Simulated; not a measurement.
# Al₂O₃: reflectivity and absorption

Corundum (Al₂O₃), space group R3̄c (No. 167), with a = 4.760 Å and c = 12.996 Å. The program computed the response with PBE, for independent particles, on a mesh of 6 × 6 × 6 k-points, with Gaussian lines of 0.17 eV full width. The curves follow from the dielectric function for the field across the optic axis.

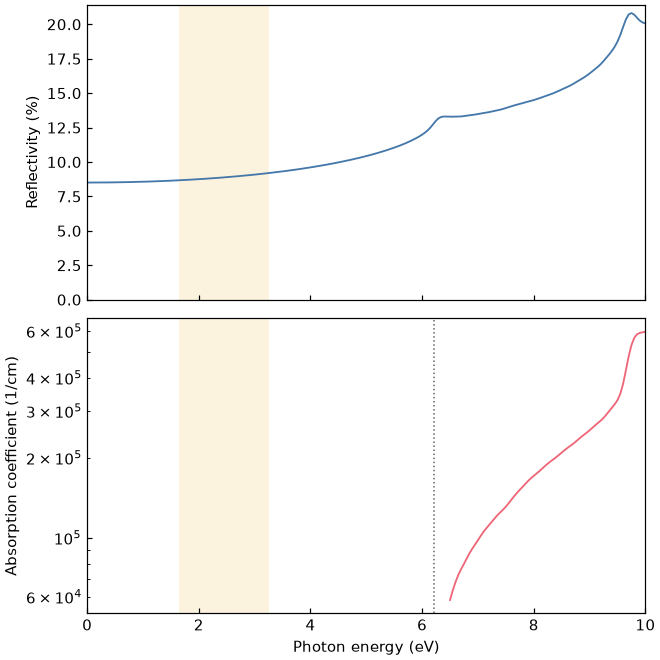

At normal incidence a surface in air reflects 8.8 % of light of 2.0 eV. The dotted line marks the smallest vertical gap on the mesh, 6.22 eV. The absorption curve is drawn from 6.5 eV on, since nearer the gap the width of the lines shapes it. At 7.5 eV the coefficient is 130000 per cm, so the intensity falls to 1/e within 76.3 nm. Visible light is shaded. All of it lies below the calculated gap, so a perfect crystal would be colourless at this level.

Weak waves in the curves can still stem from the k-mesh. The attraction between electron and hole is left out; with a gap this wide it binds excitons that shape the first part of a measured spectrum. Local fields are left out too. The gap of PBE is as a rule too small: direct transitions that show just above it here may need more energy in the real crystal.

Run time: 9.3 s on 8 threads of Arm Neoverse V2, shared host (SCF and optical response, PBE, Al2O3, 10 atoms, k-mesh 6×6×6, cutoff 420 eV, dense mesh 6×6×6).
